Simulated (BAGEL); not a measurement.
# LiCl (SMILES [Li][Cl]): a chain of runs

We compute a geometry optimisation (RI-MP2/cc-pCVDZ), then a single-point energy (RI-MP2/cc-pCVDZ) of LiCl. 

The calculation is run with BAGEL 1.2.2.

**Experimental background.**

From Huber and Herzberg, Constants of Diatomic Molecules, for the gas: bond length 2.02067 Å.

How close the calculation comes is told below.

## 1. Starting point

The species is LiCl (2 atoms), meant as a singlet with charge 0. SMILES: `[Li][Cl]`. Geometry: a rough force-field guess. The run starts from this shape.

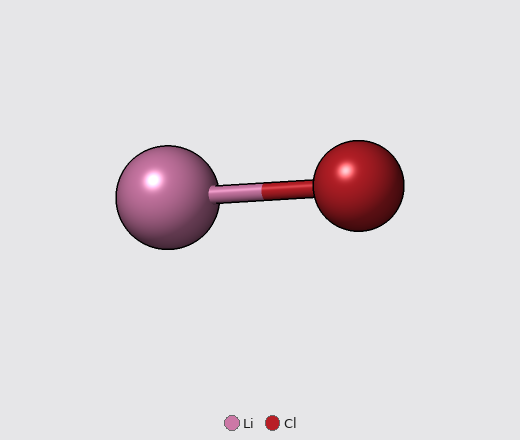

Viewed from a chosen angle; lithium pink, chlorine red.

## 2. A structure relaxation at RI-MP2/cc-pCVDZ (density fitting with svp-jkfit, cc-pvdz-ri for correlation) (run 1)

The input, job.json:

```json
{ "bagel" : [

{
  "title" : "molecule",
  "basis" : "cc-pcvdz.json",
  "df_basis" : "svp-jkfit",
  "angstrom" : "false",
  "geometry" : [
    { "atom" : "Li", "xyz" : [  1.86912811, -0.71450545,  0.92936731 ] },
    { "atom" : "Cl", "xyz" : [ -1.81338119,  0.60074394, -0.92161943 ] }
  ]
},
{
  "title" : "optimize",
  "internal" : "false",
  "maxiter" : 40,
  "method" : [
    { "title" : "mp2", "ncore" : 5, "aux_basis" : "cc-pvdz-ri" }
  ]
}

]}
```

The basis set cc-pCVDZ is read from a file made from the Basis Set Exchange's data (not shown).

Launch:

```
$ BAGEL_NUM_THREADS=1 BAGEL job.json > job.out
```

Output:

```text
* using 1 threads per process

  ===============================================================
  ===============================================================

  *** Geometry ***

  { "atom" : "Li", "xyz" : [      1.869128,     -0.714505,      0.929367 ] },
  { "atom" : "Cl", "xyz" : [     -1.813381,      0.600744,     -0.921619 ] },

  Number of auxiliary basis functions:      179

  Since a DF basis is specified, we compute 2- and 3-index integrals:
    o Being stored without compression. Storage requirement is 0.003 GB

  Number of basis functions:       45
  Number of electrons      :       20

    * METHOD: MOLECULE                             0.04

    * Use approximate Hessian for optimization

  *** RHF ***

  === Nuclear Repulsion ===
    11.7883528782

      * DIIS with orbital gradients will be used.

  === RHF iteration (cc-pcvdz.json) ===
      0       -466.98622901          0.00925712           0.00
      1       -467.02297805          0.00354748           0.00
      2       -467.02803208          0.00043488           0.00
      3       -467.02809391          0.00011843           0.01
      4       -467.02810090          0.00002923           0.01
      5       -467.02810124          0.00000717           0.00
      6       -467.02810127          0.00000169           0.00
      7       -467.02810127          0.00000046           0.00
      8       -467.02810127          0.00000009           0.00
      9       -467.02810127          0.00000002           0.00
     10       -467.02810127          0.00000000           0.00
    * SCF iteration converged.

    * Permanent dipole moment:
           (   -2.818837,     1.006779,    -1.416868) a.u.

  === DF-MP2 calculation ===

    * freezing 5 orbitals
  Number of auxiliary basis functions:      132

  Since a DF basis is specified, we compute 2- and 3-index integrals:
    o Being stored without compression. Storage requirement is 0.002 GB

  Number of basis functions:       45
  Number of electrons      :       20

      MP2 correlation energy:   -0.1752196738

    * Permanent dipole moment: MP2 unrelaxed
           (   -2.796793,     0.998906,    -1.405788) a.u.

  === Z-vector iteration ===

      0     0.00015899854558           0.00
      1     0.00004300865345           0.00
      2     0.00000750723524           0.00
      3     0.00000220589388           0.00
      4     0.00000043046280           0.00
      5     0.00000005832670           0.00
      6     0.00000001385014           0.00
      7     0.00000000244429           0.00

    * Permanent dipole moment: MP2 relaxed
           (   -2.695242,     0.962636,    -1.354744) a.u.

  * Nuclear energy gradient

    o Atom   0
        x          0.0207101027
        y         -0.0073968448
        z          0.0104097837
    o Atom   1
        x         -0.0207101027
        y          0.0073968448
        z         -0.0104097838

  === Convergence status ===

                         Maximum     Tolerance   Converged?
  * Gradient            0.020710      0.000010           No
  * Displacement        0.020686      0.000040           No
  * Energy change    -467.203321      0.000001           No

  *** Geometry optimization started ***
     iter         energy               grad rms       time

      1       -467.20332095          0.01404736        0.43
      2       -467.20445677          0.01291807        0.39
      3       -467.20883868          0.00313922        0.41
      4       -467.20897826          0.00107956        0.41
      5       -467.20899929          0.00006215        0.39
      6       -467.20899936          0.00000132        0.41

  *** Geometry ***

  { "atom" : "Li", "xyz" : [      1.570573,     -0.607873,      0.779301 ] },
  { "atom" : "Cl", "xyz" : [     -1.760695,      0.581926,     -0.895137 ] },

    * METHOD: OPTIMIZE                             2.45

  ===============================================================
```

It took 3.3 s on 1 thread of AMD EPYC 7R43 (Zen 3), shared host; peak memory 0.082 GiB.

The path in brief:

| step | energy from the first frame kept (eV) | largest force (eV/Å) |
| --- | --- | --- |
| 0 | 0.0000 | 1.2511 |
| 1 | -0.0309 | 1.1506 |
| 2 | -0.1501 | 0.2796 |
| 3 | -0.1539 | 0.0962 |
| 4 | -0.1545 | 0.0055 |
| 5 | -0.1545 | 0.0001 |

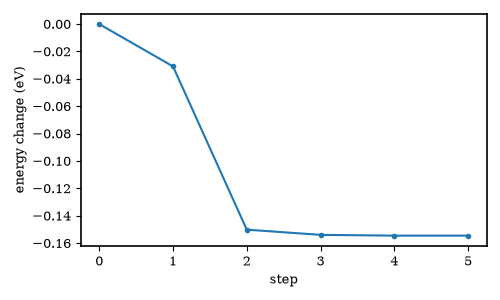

Energy along the run.

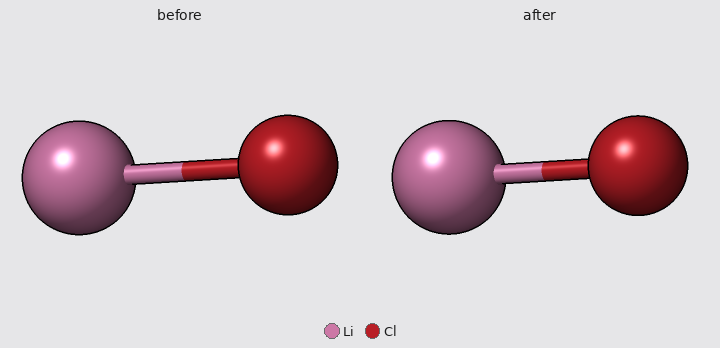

Before and after, at one scale.

After the run. Bond lengths: Li1–Cl2 2.071 Å.

## 3. The energy at RI-MP2/cc-pCVDZ (density fitting with svp-jkfit) (run 2)

The input, mp2.json:

```json
{ "bagel": [

{
  "title": "molecule",
  "basis": "cc-pcvdz.json",
  "df_basis": "svp-jkfit",
  "geometry": [
    { "atom": "Li", "xyz": [     1.57057217,    -0.60787387,     0.77930038 ] },
    { "atom": "Cl", "xyz": [    -1.76069562,     0.58192604,    -0.89513681 ] }
  ]
},

{
  "title": "hf",
  "charge": 0
},

{
  "title": "mp2",
  "charge": 0,
  "ncore": 5
}

]}
```

The basis set cc-pCVDZ is read from a file made from the Basis Set Exchange's data (not shown).

Launch:

```
$ BAGEL_NUM_THREADS=1 BAGEL mp2.json > mp2.out
```

Output:

```text
* using 1 threads per process

  ===============================================================
  ===============================================================

  *** Geometry ***

  { "atom" : "Li", "xyz" : [      1.570572,     -0.607874,      0.779300 ] },
  { "atom" : "Cl", "xyz" : [     -1.760696,      0.581926,     -0.895137 ] },

  Number of auxiliary basis functions:      179

  Since a DF basis is specified, we compute 2- and 3-index integrals:
    o Being stored without compression. Storage requirement is 0.003 GB

  Number of basis functions:       45
  Number of electrons      :       20

    * METHOD: MOLECULE                             0.03

  *** RHF ***

  === Nuclear Repulsion ===
    13.0312911485

      * DIIS with orbital gradients will be used.

  === RHF iteration (cc-pcvdz.json) ===
      0       -466.99206650          0.00954920           0.00
      1       -467.02889115          0.00351379           0.00
      2       -467.03366251          0.00040213           0.00
      3       -467.03371159          0.00009965           0.00
      4       -467.03371645          0.00002342           0.00
      5       -467.03371661          0.00000379           0.00
      6       -467.03371662          0.00000094           0.00
      7       -467.03371662          0.00000021           0.00
      8       -467.03371662          0.00000005           0.00
      9       -467.03371662          0.00000001           0.00
     10       -467.03371662          0.00000000           0.00
    * SCF iteration converged.

    * Permanent dipole moment:
           (   -2.511972,     0.897179,    -1.262624) a.u.

    * METHOD: HF                                   0.07

  *** RHF ***

  === Nuclear Repulsion ===
    13.0312911485

      * DIIS with orbital gradients will be used.

  === RHF iteration (cc-pcvdz.json) ===
      0       -467.03371662          0.00000000           0.00
    * SCF iteration converged.

    * Permanent dipole moment:
           (   -2.511972,     0.897179,    -1.262624) a.u.

  === DF-MP2 calculation ===

    * freezing 5 orbitals
    * 3-index integral transformation done
    * assembly done

      MP2 correlation energy:   -0.1735086581      0.00

      MP2 total energy:       -467.2072252738

    * METHOD: MP2                                  0.01

  ===============================================================
```

It took 0.65 s on 1 thread of AMD EPYC 7R43 (Zen 3), shared host; peak memory 0.082 GiB.

## 4. Summary of results

| quantity | value |
| --- | --- |
| run 1, RI-MP2/cc-pCVDZ: total energy at the end | -467.20900 Eh |
| run 1, RI-MP2/cc-pCVDZ: bond length | 2.071 Å |
| run 2, RI-MP2/cc-pCVDZ: total energy | -467.20723 Eh |
| run 2, RI-MP2/cc-pCVDZ: correlation energy (5 core orbitals frozen) | -173.5 mEh |

In words: The optimisation (run 1, RI-MP2/cc-pCVDZ) took 6 steps and changed the energy by -0.155 eV. At RI-MP2/cc-pCVDZ: Experiment gives 2.021 Å for the bond length (Huber and Herzberg, Constants of Diatomic Molecules), so the computed value is 0.050 Å (2.5 %) too high.
